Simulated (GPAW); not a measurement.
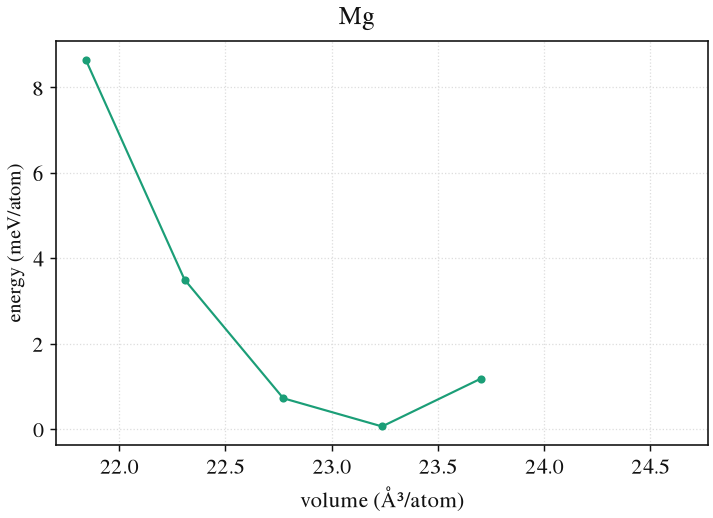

The plot gives the computed energy against volume for Mg, space group P6_3/mmc (No. 194).

Cell as given: a = 3.209 Å, b = 3.209 Å, c = 5.210 Å, α = 90.00°, β = 90.00°, γ = 120.00°; 2 atoms.

Calculation (GPAW 26.7.0): PAW DFT in plane waves, on a grid or in atomic orbitals, no spin polarisation; energies at scaled volumes of the given cell, shape and fractions fixed, counted from the fit's minimum, third-order Birch-Murnaghan fit. Level: vdW-DF2.

k mesh 7×7×4; occupations Fermi–Dirac; smearing width 0.05 eV; potentials GPAW PAW data sets (gpaw data 1.2.1); wave cutoff 800 eV; program settings basis pw.

The points at volume 24.17 Å³/atom and 24.63 Å³/atom are left out of the plot. What values does the calculation give there?

| volume (Å³/atom) | energy (meV/atom) |
| --- | --- |
| 24.17 | 4.09 |
| 24.63 | 8.51 |

Caveats: shape and atomic fractions are frozen while scaling, which makes layered, chain and framework solids too stiff.

Time and hardware: the vdW-DF2 equation of state behind this (2 atoms in its input) took 2 min of wall time on one thread of Arm Neoverse V2. The host was shared with other jobs, which can slow a run.
